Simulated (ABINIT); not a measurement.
# Single-point calculation of W

The run: single-point calculation of W (Im-3m, 1 atom in the cell). Method and program: Kohn-Sham DFT of a periodic cell, PBEsol, PseudoDojo NC SR PBEsol v0.4.1 standard, no spin polarisation (ABINIT 10.8.3).

The structure derives from an entry of the Crystallography Open Database.

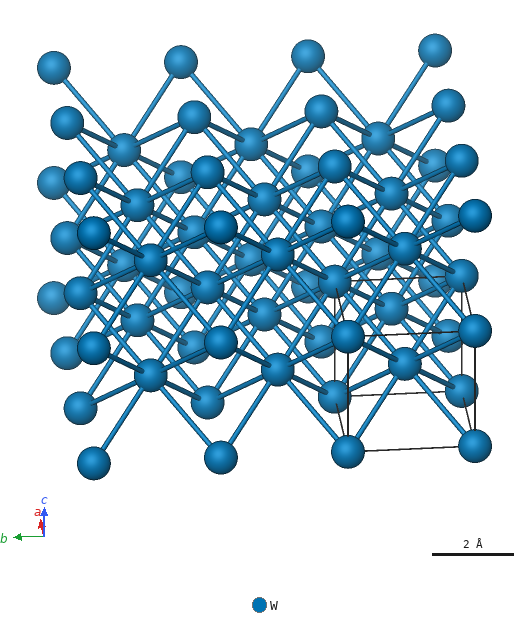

Fig. 1: The structure (ball-and-stick view of the cell 2 times as large as that of the calculation, set on its symmetry axes, repeated 3 × 3 × 2, seen at an oblique angle). An atom can appear more than once, as a periodic image. Near neighbours in the periodic cell (some may lie outside the picture): W has 8 W at 2.74 Å.

### Input file
```
# Pseudopotentials
pp_dirpath "./"
pseudos "W.upf"

# Structure
acell 3*1.0 Angstrom
rprim
    -1.5823450000     1.5823450000     1.5823450000
     1.5823450000    -1.5823450000     1.5823450000
     1.5823450000     1.5823450000    -1.5823450000
ntypat 1
znucl 74
natom 1
typat 1
xred
     0.0000000000     0.0000000000     0.0000000000

# Plane-wave basis
ecut 843.552974 eV

# k points
kptopt 1
ngkpt 9 9 9
nshiftk 1
shiftk 0.0 0.0 0.0

# Exchange and correlation
ixc -116133

# Bands and occupations
nband 11
occopt 3
tsmear 0.05 eV

# SCF cycle
nstep 100
tolvrs 1.0e-10

# Output
iomode 3
prtwf 0
prteig 0
prtebands 0
enunit 2
prtden 1
prtvha 1
prtvclmb 1
prtpot 1
prtelf 1
```

Launch command:
```bash
abinit run.abi > log 2>&1
```

### Output
```
.Version 10.8.3 of ABINIT
 Symmetries : space group Im -3 m (#229); Bravais cI (body-center cubic)
================================================================================
 Values of the parameters that define the memory need of the present run
     intxc =       0    ionmov =       0      iscf =       7    lmnmax =       8
     lnmax =       8     mgfft =      27  mpssoang =       4    mqgrid =    3001
     natom =       1  nloc_mem =       1    nspden =       1   nspinor =       1
    nsppol =       1      nsym =      48    n1xccc =    2501    ntypat =       1
    occopt =       3   xclevel =       2
       mpw =         911          nfft =       19683          nkpt =          35
================================================================================
================================================================================

--------------------------------------------------------------------------------
------------- Echo of variables that govern the present computation ------------
--------------------------------------------------------------------------------
 -outvars: echo values of preprocessed input variables --------
            acell      1.8897261259E+00  1.8897261259E+00  1.8897261259E+00 Bohr
              amu      1.83850000E+02
             ecut      3.10000000E+01 Hartree
           enunit           2
              ixc     -116133
         kptrlatt        9    0    0      0    9    0      0    0    9
          kptrlen      4.66125845E+01
            natom           1
            nband          11
            ngfft          27      27      27
             nkpt          35
            nstep         100
             nsym          48
           ntypat           1
           occopt           3
        prtebands           0
           prteig           0
           prtelf           1
           prtpot           1
         prtvclmb           1
           prtvha           1
            prtwf           0
            rprim     -1.5823450000E+00  1.5823450000E+00  1.5823450000E+00
                       1.5823450000E+00 -1.5823450000E+00  1.5823450000E+00
                       1.5823450000E+00  1.5823450000E+00 -1.5823450000E+00
          spgroup         229
           tolvrs      1.00000000E-10
           tsmear      1.83746611E-03 Hartree
            typat      1
            znucl       74.00000

================================================================================

 chkinp: Checking input parameters for consistency.

================================================================================
== DATASET  1 ==================================================================

--- !DatasetInfo
iteration_state: {dtset: 1, }
dimensions: {natom: 1, nkpt: 35, mband: 11, nsppol: 1, nspinor: 1, nspden: 1, mpw: 911, }
cutoff_energies: {ecut:  31.0, pawecutdg:  -1.0, }
electrons: {nelect:   1.40000000E+01, charge:   0.00000000E+00, occopt:   3.00000000E+00, tsmear:   1.83746611E-03, }
meta: {optdriver: 0, ionmov: 0, optcell: 0, iscf: 7, paral_kgb: 0, }
...

 Real(R)+Recip(G) space primitive vectors, cartesian coordinates (Bohr,Bohr^-1):
 R(1)= -2.9901987  2.9901987  2.9901987  G(1)=  0.0000000  0.1672130  0.1672130
 R(2)=  2.9901987 -2.9901987  2.9901987  G(2)=  0.1672130  0.0000000  0.1672130
 R(3)=  2.9901987  2.9901987 -2.9901987  G(3)=  0.1672130  0.1672130  0.0000000
 Unit cell volume ucvol=  1.0694491E+02 bohr^3
 Angles (23,13,12)=  1.09471221E+02  1.09471221E+02  1.09471221E+02 degrees

 getcut: wavevector=  0.0000  0.0000  0.0000  ngfft=  27  27  27
         ecut(hartree)=     31.000   => boxcut(ratio)=   2.00590

--- Pseudopotential description ------------------------------------------------
- pspini: atom type   1  psp file is ./W.upf
12 -116133 3 -1 1396                          pspcod,pspxc,lmax,lloc,mmax
     nproj     2     2     2     2

   1.61191382E+02                                ecore*ucvol(ha*bohr**3)
--------------------------------------------------------------------------------

================================================================================

--- !BeginCycle
iteration_state: {dtset: 1, }
solver: {iscf: 7, nstep: 100, nline: 4, wfoptalg: 0, }
tolerances: {tolvrs: 1.00E-10, }
...

     iter   Etot(hartree)      deltaE(h)  residm     vres2
 ETOT  1  -75.808681653678    -7.581E+01 1.843E-01 2.324E+01
 ETOT  2  -75.831187983741    -2.251E-02 1.290E-02 2.522E+00
 ETOT  3  -75.831849548283    -6.616E-04 3.439E-03 2.197E-03
 ETOT  4  -75.831850321358    -7.731E-07 1.082E-03 1.331E-06
 ETOT  5  -75.831850321760    -4.016E-10 3.701E-04 2.304E-08
 ETOT  6  -75.831850321762    -2.956E-12 5.042E-04 1.399E-10
 ETOT  7  -75.831850321764    -1.435E-12 9.072E-05 9.276E-15

 At SCF step    7       vres2   =  9.28E-15 < tolvrs=  1.00E-10 =>converged.

 Compute ELF
--------------------------------------------------------------------------------

 Compute kinetic energy density

 Compute gradient of the electron density
 Electron Localization Function (ELF) [min:0;max:1]
)     Maximum=    8.3717E-01  at reduced coord.    0.7778    0.9630    0.9630
)     Minimum=    1.2307E-03  at reduced coord.    0.0000    0.0000    0.0000
   Integrated=    4.1637E+01

--------------------------------------------------------------------------------
 End of ELF section

 Cartesian components of stress tensor (hartree/bohr^3)
  sigma(1 1)=  1.15019361E-04  sigma(3 2)=  0.00000000E+00
  sigma(2 2)=  1.15019361E-04  sigma(3 1)=  0.00000000E+00
  sigma(3 3)=  1.15019361E-04  sigma(2 1)=  0.00000000E+00

--- !ResultsGS
iteration_state: {dtset: 1, }
comment   : Summary of ground state results
lattice_vectors:
- [ -2.9901987,   2.9901987,   2.9901987, ]
- [  2.9901987,  -2.9901987,   2.9901987, ]
- [  2.9901987,   2.9901987,  -2.9901987, ]
lattice_lengths: [   5.17918,    5.17918,    5.17918, ]
lattice_angles: [109.471, 109.471, 109.471, ] # degrees, (23, 13, 12)
lattice_volume:   1.0694491E+02
convergence: {deltae: -1.435E-12, res2:  9.276E-15, residm:  9.072E-05, diffor: null, }
etotal    :  -7.58318503E+01
entropy   :   0.00000000E+00
fermie    :   7.16666555E-01
cartesian_stress_tensor: # hartree/bohr^3
- [  1.15019361E-04,   0.00000000E+00,   0.00000000E+00, ]
- [  0.00000000E+00,   1.15019361E-04,   0.00000000E+00, ]
- [  0.00000000E+00,   0.00000000E+00,   1.15019361E-04, ]
pressure_GPa:  -3.3840E+00
xred      :
- [  0.0000E+00,   0.0000E+00,   0.0000E+00,  W]
cartesian_forces: # hartree/bohr
- [ -0.00000000E+00,  -0.00000000E+00,  -0.00000000E+00, ]
force_length_stats: {min:   0.00000000E+00, max:   0.00000000E+00, mean:   0.00000000E+00, }
...

 Integrated electronic density in atomic spheres:
 ------------------------------------------------
 Atom  Sphere_radius  Integrated_density
    1        2.00000         10.17685408
================================================================================

 ----iterations are completed or convergence reached----

 Mean square residual over all n,k,spin=   73.428E-08; max=  90.721E-06
 reduced coordinates (array xred) for    1 atoms
       0.000000000000      0.000000000000      0.000000000000
 rms dE/dt=  0.0000E+00; max dE/dt=  0.0000E+00; dE/dt below (all hartree)
    1       0.000000000000      0.000000000000      0.000000000000

 cartesian coordinates (angstrom) at end:
    1      0.00000000000000     0.00000000000000     0.00000000000000

 cartesian forces (hartree/bohr) at end:
    1     -0.00000000000000    -0.00000000000000    -0.00000000000000
 frms,max,avg= 0.0000000E+00 0.0000000E+00   0.000E+00  0.000E+00  0.000E+00 h/b

 cartesian forces (eV/Angstrom) at end:
    1     -0.00000000000000    -0.00000000000000    -0.00000000000000
 frms,max,avg= 0.0000000E+00 0.0000000E+00   0.000E+00  0.000E+00  0.000E+00 e/A
 length scales=  1.889726125908  1.889726125908  1.889726125908 bohr
              =  1.000000000000  1.000000000000  1.000000000000 angstroms
 Fermi (or HOMO) energy (hartree) =   0.71667   Average Vxc (hartree)=  -0.52243
 Eigenvalues (hartree) for nkpt=  35  k points:
 kpt#   1, nband= 11, wtk=  0.00137, kpt=  0.0000  0.0000  0.0000 (reduced coord)
  -2.01069   -0.67129   -0.67129   -0.67129    0.35993    0.66906    0.66906    0.66906
   0.79658    0.79658    1.24795
      occupation numbers for kpt#   1
   2.00000    2.00000    2.00000    2.00000    2.00000    2.00000    2.00000    2.00000
   0.00000    0.00000    0.00000
 prteigrs : prtvol=0 or 1, do not print more k-points.

 Fermi (or HOMO) energy (eV) =  19.50149   Average Vxc (eV)= -14.21599
 Eigenvalues (   eV  ) for nkpt=  35  k points:
 kpt#   1, nband= 11, wtk=  0.00137, kpt=  0.0000  0.0000  0.0000 (reduced coord)
 -54.71353  -18.26679  -18.26679  -18.26679    9.79410   18.20615   18.20615   18.20615
  21.67595   21.67595   33.95843
 prteigrs : prtvol=0 or 1, do not print more k-points.

--- !EnergyTerms
iteration_state     : {dtset: 1, }
comment             : Components of total free energy in Hartree
kinetic             :  2.03017385006532E+01
hartree             :  8.00797805361785E+00
xc                  : -1.64721378765316E+01
Ewald energy        : -5.96356489015692E+01
psp_core            :  1.50723749277138E+00
local_psp           : -4.21911317929330E+01
non_local_psp       :  1.26504246541602E+01
internal            : -7.58315398698312E+01
'-kT*entropy'       : -3.10451932672699E-04
total_energy        : -7.58318503217639E+01
total_energy_eV     : -2.06348976885294E+03
band_energy         : -4.63095316663500E+00
...

 Cartesian components of stress tensor (hartree/bohr^3)
  sigma(1 1)=  1.15019361E-04  sigma(3 2)=  0.00000000E+00
  sigma(2 2)=  1.15019361E-04  sigma(3 1)=  0.00000000E+00
  sigma(3 3)=  1.15019361E-04  sigma(2 1)=  0.00000000E+00

-Cartesian components of stress tensor (GPa)         [Pressure= -3.3840E+00 GPa]
- sigma(1 1)=  3.38398643E+00  sigma(3 2)=  0.00000000E+00
- sigma(2 2)=  3.38398643E+00  sigma(3 1)=  0.00000000E+00
- sigma(3 3)=  3.38398643E+00  sigma(2 1)=  0.00000000E+00

== END DATASET(S) ==============================================================
================================================================================

 -outvars: echo values of variables after computation  --------
            acell      1.8897261259E+00  1.8897261259E+00  1.8897261259E+00 Bohr
           etotal     -7.5831850322E+01
            fcart     -0.0000000000E+00 -0.0000000000E+00 -0.0000000000E+00
            rprim     -1.5823450000E+00  1.5823450000E+00  1.5823450000E+00
                       1.5823450000E+00 -1.5823450000E+00  1.5823450000E+00
                       1.5823450000E+00  1.5823450000E+00 -1.5823450000E+00
           strten      1.1501936078E-04  1.1501936078E-04  1.1501936078E-04
                       0.0000000000E+00  0.0000000000E+00  0.0000000000E+00
 Calculation completed.
```

### Results in brief

- outcome: converged
- space group (tolerance 0.01 Å): Im-3m (229)
- electrons treated: 14
- free energy: −2063.4898 eV
- Fermi energy: 19.501 eV
- gap on the k-point mesh: none (metallic)
- pressure: −3.38 GPa
- largest force (length of the vector): under 0.001 eV/Å
- hardware: 1 thread of Intel Xeon (Sapphire Rapids), 176 GiB of memory available, shared host
- wall time: 13 s
- peak memory: 0.06 GiB

Points of doubt noted for this run: cutoff too low for stress. Spin–orbit coupling is left out, which matters for W.
